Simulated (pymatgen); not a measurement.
# DyInAu with part of its In replaced by Fe

DyInAu in the hexagonal space group P6̄2m; a = 7.686 Å and c = 3.902 Å. Kinematic patterns for neutrons of 1.622 Å, with 40 % of the In atoms replaced at random by Fe. Each pattern is scaled to its strongest line.

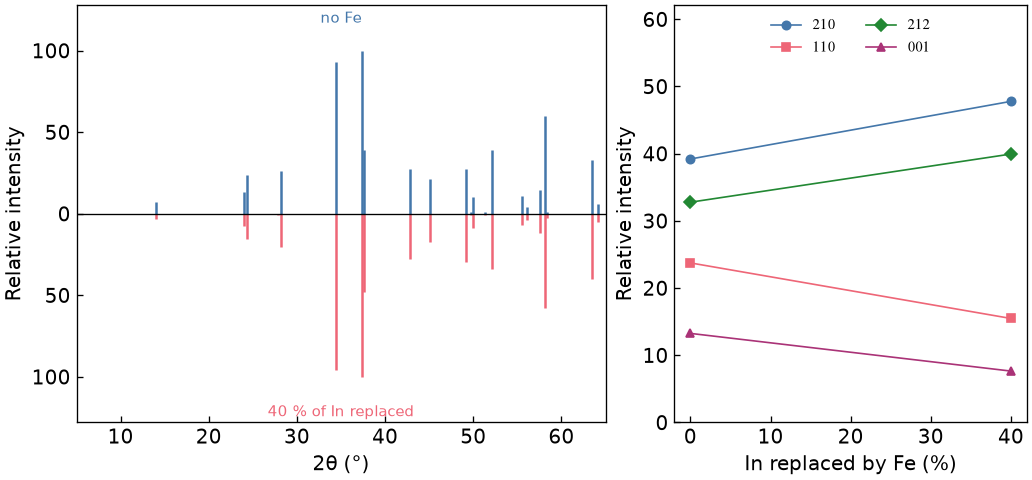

(210) at 37.61° changes most, from 39 % of the strongest line to 48 %. For neutrons In has a scattering length of 4.1 fm and Fe one of 9.4 fm, so the site's average goes to 6.2 fm. The cell was kept fixed, so the lines stay where they are; in a real solid solution the lattice constants would change too and shift them.

Values given without a source come from calculations.

Measured cost of the runs behind these results (pymatgen, neutron powder pattern, DyInAu): 2 runs, 1.4 s each, on 1 thread of Arm Neoverse V1, shared host.
